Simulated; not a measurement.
# Simulated emission lines of MgI₂

MgI₂ in the trigonal space group P3̄m1, a = 4.140 Å and c = 6.880 Å. Computed with LDA (a plane-wave cutoff of 420 eV and 12 × 12 × 4 k-points); the density of states was taken on 12 × 12 × 6 k-points. Each emission line was made from the density of states around the emitting atom, broadened by 0.3 eV (Gaussian, full width), by the core hole's lifetime and by 0.03 eV more for each eV of depth, for the lifetime of the hole that is left in the band, without transition matrix elements; energies count from the valence-band top, not from the core level.

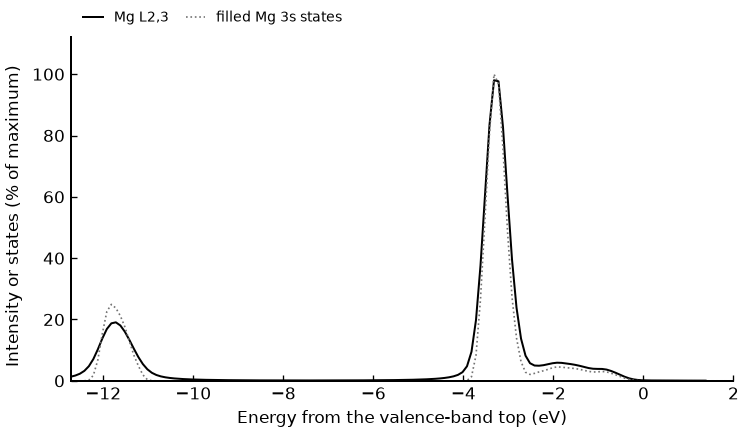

Maxima of at least 15 % of a line's height: Mg L2,3 at −11.7 eV (19 %) and −3.3 eV (100 %). Each line shows only some of the states around its own atom: Mg L2,3 the s and d states of Mg (this run's projection holds Mg 3s alone).

The run has no spin–orbit coupling, which matters for I.

Measured cost: 7.5 s on 4 threads of Arm Neoverse V1, shared host (SCF and DOS, LDA, MgI2, 3 atoms, k-mesh 12×12×4, cutoff 420 eV, dense mesh 12×12×6).
